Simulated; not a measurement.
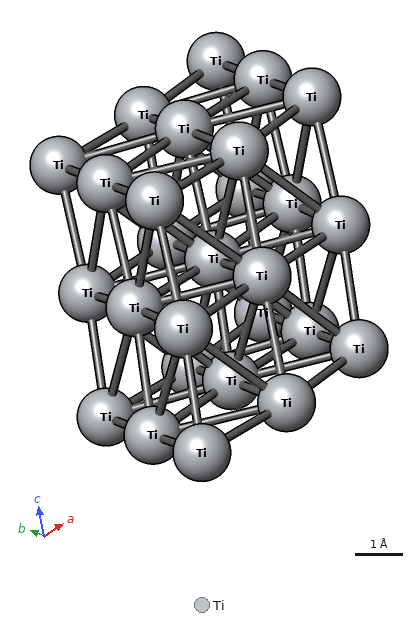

The structure (ball-and-stick view of the cell of the calculation, set on other vectors, seen slightly off an axis). An atom can appear more than once, as a periodic image. Near neighbours in the periodic cell (some may lie outside the picture): Ti has 12 Ti at 2.74 to 3.05 Å.

**Run report: Ti, single-point calculation**

Ti (P1, 8 atoms in the cell), computed with DFT PBEsol, scalar-relativistic, plane waves, PAW, no spin polarisation.

The structure derives from an entry of the Crystallography Open Database. It belongs to a series of runs on one base structure; here: all atoms moved at random, sigma 0.05 A a component, cell strained at random, sigma 0.01. Figures and captions count atoms from 1; the log counts them from 0 in places.

Input file
```yaml
crystal:
  lattice:
    - [0.0140900591, 4.0820889252, -4.0774319985]
    - [4.1384739773, 4.1455235815, 0.0493445971]
    - [4.0614069955, 0.0277223847, -4.063799673]
  atoms:
    - { symbol: Ti, position: [0.5097248134, -0.0080778984, 0.5107452714] }
    - { symbol: Ti, position: [0.5127229748, 0.4864134886, 0.4911569131] }
    - { symbol: Ti, position: [-0.0150729746, 0.0049553669, 0.4958095681] }
    - { symbol: Ti, position: [0.0040579799, 0.4942510427, 0.5158459039] }
    - { symbol: Ti, position: [0.4823392389, 0.0178315113, -0.0045311051] }
    - { symbol: Ti, position: [0.5086909714, 0.4945419825, 0.0034917272] }
    - { symbol: Ti, position: [-0.0113324147, 0.0058466862, -0.0039716124] }
    - { symbol: Ti, position: [0.008869411, 0.5042378202, -0.0085466662] }
basis:
  ecutwfc: 420
kpoints:
  mp_grid: { grid: [8, 8, 8] }
hamiltonian:
  xc: pbesol
scf:
  occupations: { method: gaussian, width: 0.15 }
output:
  forces: true
  stress: true
  eigenvalues: true
```

Run on 2 threads of Intel Xeon @ 2.50GHz (Skylake/Cascade Lake), 32 GiB of memory available, shared host.

Run as:
```bash
dft run input.yaml --threads 2 --pin off --max-ram 5120MiB --backend cpu --events-out ev --progress --plain --runs-dir out
```

Log
```
Engine: dft, x86_64-unknown-linux-gnu
Pseudopotentials: kind: paw
Pseudopotential: Ti, paw, valence charge 12, recommended cutoff 420 eV (normal), Ti.paw
Functional definition: PBEsol
  exchange = pbesol_x
  correlation = pbesol_c
Crystal: 8 atoms, lattice volume = 137.416 Å³
Basis set: ecut = 420 eV, 2705 PW (Γ), exchange–correlation on 80×80×80 points (8 copies of the dense FFT grid, shifted against one another)
Bands: 58, of which v1, the nominal top of the filled ones, is band 48 counted from 1 (47 counted from 0)
Symmetry: 1 space group operations
Space group: P1 (ITA 1), of the structure as read, at distance tolerance 5.2e-5 Å
k-points: 260 of 512 (time reversal used)
Non-local potential: Ti, projectors of the file, l = 0: 3, l = 1: 2, l = 2: 3, l = 3: 1
PAW form: soft (Blöchl's): semilocal exchange-correlation on the pseudo side does not see the compensation charge
PAW frozen core: Ti, regenerated for the run's functional, and the local potential with it (the file was generated under x = pbe(κ = 0.804, μ = 0.2195149727645171), c = pbe(β = 0.06672455060314922))
PAW one-centre angular grid: Ti, 590 points (default); XC on 64 Gauss nodes
Initial density: superposition of atomic densities (neutral atoms: chi_scale 0, normalization atom), corrected by the library's trained network
Initial wavefunctions: pseudopotential atomic-orbital guess
Functional: x = pbesol(κ = 0.804, μ = 0.12345679012345678), c = pbesol(β = 0.046)
SCF iter   1: F=—  HF=-19790.652324 eV  |F-HF|=—  |Δ(HF+E_count)|=         —  Δρ=7.01e-3  dr2=5.31e-2  ethr=1.77e-3  ⟨swp⟩=5.3  Hψ=57023  notcnv=0
preconditioner: auto → Kerker (q_TF=auto, 2.570 Å⁻¹)  [metal: Δε(μ)=0.001 eV  Ē_g=2.365 eV  σ=0.150 eV  W_gap=0.00  n_scr=50 (ndim 8)  ℏωp=17.9 eV  f_vac=0.000  D(μ)=13.36/eV (n_scr^D=168)]
SCF iter   2: F=—  HF=-19790.636776 eV  |F-HF|=—  |Δ(HF+E_count)|=   1.55e-2  Δρ=3.11e-3  dr2=1.05e-2  ethr=5.53e-5  ⟨swp⟩=2.0  Hψ=20947  notcnv=0
SCF iter   3: F=—  HF=-19790.634411 eV  |F-HF|=—  |Δ(HF+E_count)|=   2.37e-3  Δρ=5.27e-4  dr2=2.44e-4  ethr=1.10e-5  ⟨swp⟩=2.6  Hψ=25253  notcnv=0
SCF iter   4: F=—  HF=-19790.634444 eV  |F-HF|=—  |Δ(HF+E_count)|=   3.32e-5  Δρ=1.07e-4  dr2=1.48e-5  ethr=2.54e-7  ⟨swp⟩=2.0  Hψ=19357  notcnv=0
SCF iter   5: F=—  HF=-19790.634442 eV  |F-HF|=—  |Δ(HF+E_count)|=   2.05e-6  Δρ=3.04e-5  dr2=1.32e-6  ethr=1.55e-8  ⟨swp⟩=3.0  Hψ=30953  notcnv=0  defer=5
SCF iter   6: F=-19790.634442 eV  HF=-19790.634442 eV  |F-HF|=3.00e-8  |Δ(HF+E_count)|=   2.63e-7  Δρ=6.20e-6  dr2=6.10e-8  ethr=1.04e-10  ⟨swp⟩=4.7  Hψ=60649  notcnv=0
SCF 1 converged in 6 iterations: F = -19790.634442 eV  dr2 = 6.10e-8
  greatest PAW one-centre occupation: 0.999 electrons in one spin orbital (limit 2), on the Ti atom at site 6 (counted from 0), in its partial waves of l = 0
SCF converged after 6 iterations
Free energy (F): -19790.634442 eV
Harris-Foulkes:  -19790.634442 eV  (|F-HF|=3.00e-8)
Internal energy: -19790.482022 eV  (E = F + TS)
E sigma→0 (E₀):  -19790.558232 eV
Entropy (-TS):   -0.152420 eV (-19.052 meV/atom)
Fermi energy:    13.312401 eV
--- Per-component energies (eV) ---
  E_band       = -1241.696892
  E_kinetic    = 2180.681264
  E_local      = -6487.409560  (includes V_loc(G=0)·N_el)
  E_nonlocal   = 75.931106
  E_hartree    = 2662.948596
  E_xc         = -773.515091
  E_vxc        = -971.928020  (∫ρ·V_xc dr)
  E_paw        = -8180.419913  (= ΣΔE_a)
  E_vpaw       = -1364.869273  (= ΣTr[D̂ρ^β])
  E_aug_tail   = 0.000899  (compensation charges beyond the density's cutoff)
  E_ewald      = -9269.814398
  E_core_change = 1.115074  (= ΣΔE_core)
  E_smearing   = -0.152420  (= −TS)
  E_closure    = -0.000000  (closes the sum)
  Σ components = -19790.634442   (vs F -19790.634442, Δ=0.00e0)
--- Forces (eV/Å), atoms counted from 1 ---
  atom   1  Ti    -0.11785647    -0.31123056     0.40522615
  atom   2  Ti     0.42570547     0.16759352    -0.02306803
  atom   3  Ti    -0.04828292     0.24167349    -0.35347077
  atom   4  Ti    -0.36051781     0.05901524     0.23413687
  atom   5  Ti    -0.20553932    -0.05707415    -0.30751257
  atom   6  Ti     0.07759269    -0.00102006     0.12819706
  atom   7  Ti     0.03848963     0.01564131    -0.20599746
  atom   8  Ti     0.19040351    -0.11458554     0.12247903
  max |Σ_I F_I| component: 1.32e-5 eV/Å
--- Stress (GPa, compression-positive) ---
       -2.640663      -1.368353      -0.842444
       -1.368353      -2.936601      -0.561562
       -0.842444      -0.561562      -2.596229
  P = ⅓ Tr σ = -2.7245 GPa (-27.245 kbar)
--- Band table (eV; the first three rows and the last of 260) ---
  k-point 0: bands = ["-43.1061", "-42.9816", "-42.9712", "-42.9637", "-42.9623", "-42.9293", "-42.9242", "-42.9210", "-19.7888", "-19.7800", "-19.7738", "-19.7597", "-19.7337", "-19.7254", "-19.7183", "-19.3364", "-19.3193", "-19.3142", "-19.2942", "-19.2911", "-19.2812", "-19.1681", "-19.1633", "-19.1513", "-19.1498", "-19.1444", "-19.1399", "-19.1246", "-19.1212", "-19.0732", "-19.0478", "-19.0373", "7.2178", "10.6762", "10.6817", "10.6896", "10.6907", "10.7024", "10.7125", "10.7214", "11.5565", "11.5722", "11.5841", "13.7216", "13.8483", "13.8945", "13.9178", "13.9409", "14.0096", "14.0539", "14.0755", "14.1185", "14.1586", "14.1927", "14.2216", "14.2250", "14.3165", "14.3618"]
  k-point 1: bands = ["-43.1008", "-42.9797", "-42.9702", "-42.9691", "-42.9607", "-42.9307", "-42.9260", "-42.9223", "-19.7745", "-19.7617", "-19.7560", "-19.7471", "-19.7195", "-19.7105", "-19.7043", "-19.3332", "-19.3278", "-19.3109", "-19.3038", "-19.2930", "-19.2860", "-19.1741", "-19.1674", "-19.1624", "-19.1561", "-19.1507", "-19.1460", "-19.1387", "-19.1298", "-19.0799", "-19.0640", "-19.0486", "7.3484", "10.6393", "10.7367", "10.7462", "10.7566", "10.7860", "10.7958", "10.8110", "11.6201", "11.6364", "11.6523", "13.5117", "13.6373", "13.6979", "13.8597", "13.9409", "13.9920", "14.0408", "14.0834", "14.1446", "14.1639", "14.1971", "14.2269", "14.2620", "14.2907", "14.3448"]
  k-point 2: bands = ["-43.0859", "-42.9852", "-42.9744", "-42.9665", "-42.9564", "-42.9351", "-42.9307", "-42.9259", "-19.7392", "-19.7260", "-19.7168", "-19.6877", "-19.6776", "-19.6711", "-19.6672", "-19.3574", "-19.3433", "-19.3205", "-19.3118", "-19.2896", "-19.2732", "-19.2184", "-19.2028", "-19.1911", "-19.1834", "-19.1702", "-19.1543", "-19.1481", "-19.1433", "-19.1319", "-19.0817", "-19.0598", "7.7284", "10.3525", "10.9163", "10.9360", "10.9542", "11.0419", "11.0440", "11.0567", "11.7972", "11.8105", "11.8439", "13.0557", "13.1666", "13.2050", "13.4975", "13.9390", "13.9733", "13.9918", "14.0433", "14.0811", "14.2187", "14.2789", "14.3231", "14.3500", "14.4187", "14.4574"]
  k-point 259: bands = ["-43.0515", "-43.0264", "-42.9638", "-42.9517", "-42.9477", "-42.9469", "-42.9367", "-42.9358", "-19.6764", "-19.6615", "-19.6557", "-19.6503", "-19.6445", "-19.6251", "-19.4735", "-19.4017", "-19.3816", "-19.3594", "-19.3397", "-19.3174", "-19.2965", "-19.2822", "-19.2474", "-19.2447", "-19.2241", "-19.2216", "-19.2136", "-19.1837", "-19.1108", "-19.1072", "-19.1010", "-19.0719", "8.9971", "9.0395", "11.3660", "11.3903", "11.4035", "11.4311", "11.4901", "11.5352", "12.1185", "12.2258", "12.2993", "12.3329", "12.3555", "12.4188", "13.2033", "13.4784", "13.5844", "13.6153", "13.7552", "13.7809", "13.8096", "13.8731", "14.3119", "14.3405", "14.5405", "14.6387"]
```

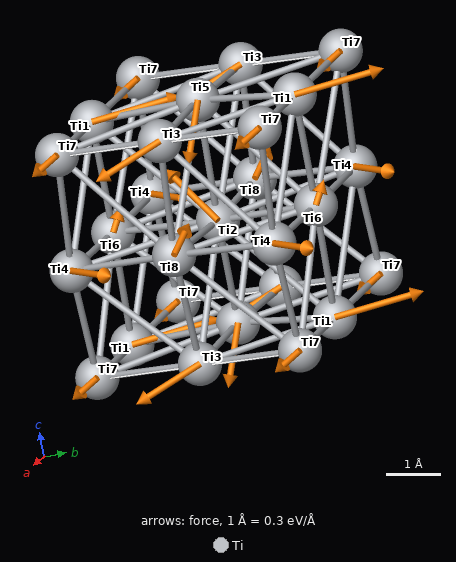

Forces on the atoms as orange arrows (ball-and-stick view of the cell of the calculation, set on other vectors, seen slightly off an axis; atoms are numbered from 1 in the order of the input). The largest act on Ti1 (0.52 eV/Å); Ti2 (0.46 eV/Å); Ti3, Ti4 (0.43 eV/Å); Ti5 (0.37 eV/Å), among others. The geometry is not a stationary point of this energy.

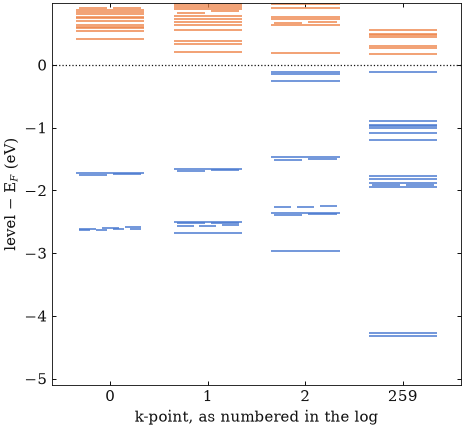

Kohn–Sham levels near the Fermi level (dotted) at the few k-points that the log prints; levels within 0.02 eV of each other stand side by side. The system is metallic on the full mesh.

Key numbers

| quantity | value |
| --- | --- |
| outcome | converged |
| space group (tolerance 0.01 Å) | P1 (1) |
| electrons treated | 96 |
| free energy | −19790.6344 eV |
| Fermi energy | 13.312 eV |
| gap on the k-point mesh | none (metallic) |
| pressure | −2.72 GPa |
| largest force (length of the vector) | 0.524 eV/Å |
| wall time | 75 s (CPU time 2.5 min) |
| peak memory | 1.5 GiB |
